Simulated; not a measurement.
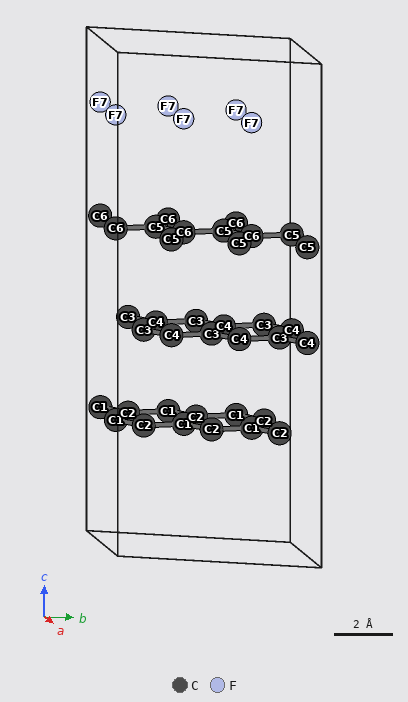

The structure (ball-and-stick view of the 2 × 3 repeat of the cell, with the vacuum cut short, seen slightly off an axis; atoms are numbered from 1 in the order of the input).

Single-point calculation of C6F (part 1 of 3)

System: C6F (slab, 7 atoms in the cell).
Method: DFT PBE+D3(BJ), scalar-relativistic, plane waves, PAW, spin-polarised.

The structure derives from a Materials Project entry. It belongs to a series of runs on one base structure; here: F lifted by +1.20 A from its best place. Figures and captions count atoms from 1; the log counts them from 0 in places.

**The input**
```yaml
crystal:
  lattice:
    - [2.4649373947, 0.0, 0.0]
    - [1.2324826697, 2.1346903356, 0.0]
    - [0.0, 0.0, 25.7486608086]
  atoms:
    - { symbol: C, position: [0.1656238016, 0.1656238016, 0.3301142558] }
    - { symbol: C, position: [0.4989565373, 0.4989565373, 0.3301441471] }
    - { symbol: C, position: [0.4979139711, 0.4979139711, 0.4611480831] }
    - { symbol: C, position: [0.8312467067, 0.8312467067, 0.4611779744] }
    - { symbol: C, position: [0.8302041406, 0.8302041406, 0.5921819104] }
    - { symbol: C, position: [0.1635368762, 0.1635368762, 0.5922118017] }
    - { symbol: F, position: [0.1635368762, 0.1635368762, 0.7474834923], spin: 1.0 }
basis:
  ecutwfc: 420
kpoints:
  mp_grid: { grid: [12, 12, 1] }
hamiltonian:
  xc: pbe
  dispersion: d3bj
scf:
  occupations: { method: gaussian, width: 0.05 }
output:
  forces: true
  stress: true
  eigenvalues: true
  populations: true
  write_density: true
  write_potential: true
  elf: true
  volumetric_format: npy
magnetization:
  spin_polarized: true
efield:
  axis: 3
  dipole_correction: true
  ramp_width: 0.04
```

Hardware: 1 thread of AMD EPYC (Zen 3), 32 GiB of memory available, shared host.

Launched with:
```bash
dft run input.yaml --threads 1 --pin off --max-ram 2560MiB --backend cpu --events-out ev --progress --plain --runs-dir out
```

**Output**
```
Engine: dft, x86_64-unknown-linux-gnu
Pseudopotentials: kind: paw
Pseudopotential: C, paw, valence charge 4, recommended cutoff 420 eV (normal), C.paw
Pseudopotential: F, paw, valence charge 7, recommended cutoff 420 eV (normal), F.paw
Functional definition: PBE
  parameter kappa = 0.804
  parameter beta = 0.06672455060314922
  exchange = pbe_x(kappa = kappa, mu = beta*pi^2/3)
  correlation = pbe_c(beta = beta)
Crystal: 7 atoms, lattice volume = 135.486 Å³
Basis set: ecut = 420 eV, 2553 PW (Γ), exchange–correlation on 36×36×360 points (8 copies of the dense FFT grid, shifted against one another)
Bands: 23, of which v1, the nominal top of the filled ones, is band 16 counted from 1 (15 counted from 0)
Symmetry: 2 space group operations
k-points: 43 of 144 (time reversal used)
Non-local potential: C, projectors of the file, l = 0: 2, l = 1: 2, l = 2: 1
Non-local potential: F, projectors of the file, l = 0: 2, l = 1: 2, l = 2: 1
PAW form: soft (Blöchl's): semilocal exchange-correlation on the pseudo side does not see the compensation charge
PAW one-centre angular grid: C, 110 points (default); XC on 64 Gauss nodes
PAW one-centre angular grid: F, 110 points (default); XC on 64 Gauss nodes
Starting moments: Σ|m| = 1 μB on 1 of 7 sites
Initial wavefunctions: pseudopotential atomic-orbital guess
Functional: x = pbe(κ = 0.804, μ = 0.2195149727645171), c = pbe(β = 0.06672455060314922)
```

The PBE+D3(BJ) single point behind this (7 atoms in its input) needed 91 s on one thread of AMD EPYC 7R43 (Zen 3). The machine was shared, so the time is rough. The program was a development build.
